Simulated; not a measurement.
# Phonon branches of CsH

CsH in the cubic space group Pm3̄m; a = 3.639 Å. Frequencies computed with LDA from force constants that density-functional perturbation theory gave on 4 × 4 × 4 wavevectors (a plane-wave cutoff of 420 eV and 8 × 8 × 8 k-points), at the computed lattice constants.

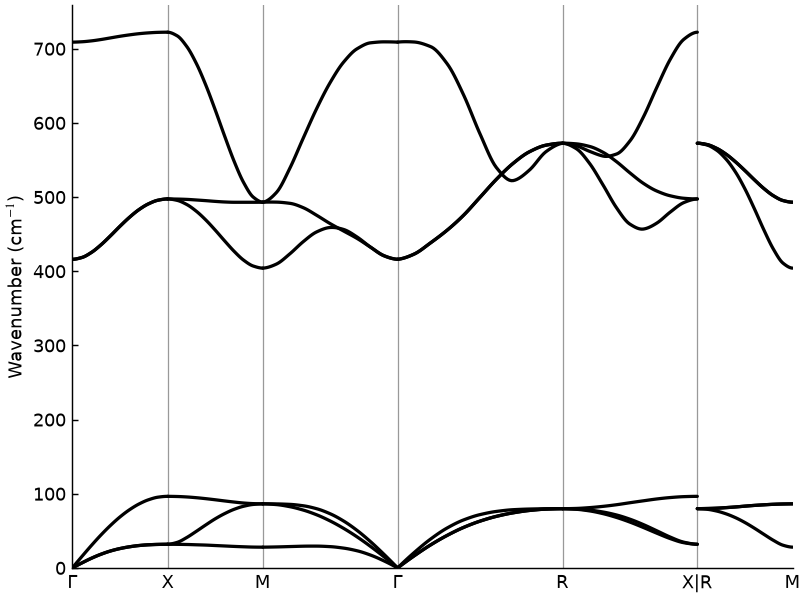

The highest frequency on these lines is 722 cm⁻¹, at X. Between 96.5 and 404 cm⁻¹ there are no modes; this gap parts the acoustic from the optical branches on these lines. The slopes of the acoustic branches next to Γ give speeds of sound towards X of 1.5 km/s for the two transverse waves and 3.3 km/s for the longitudinal one. The zero-point energy comes to 55 meV per atom. Close to Γ the long-range electric field of the longitudinal optical vibrations matters: towards X the highest mode starts at 709 cm⁻¹, while without that field no zone-centre mode would lie above 416 cm⁻¹.

The run says nothing on whether this crystal structure is the stable one.

The run (DFPT phonons, LDA, CsH, 2 atoms, k-mesh 8×8×8, cutoff 420 eV, q-mesh 4×4×4) took 37 s on 4 threads of Intel Xeon 6975P-C (Granite Rapids), shared host.
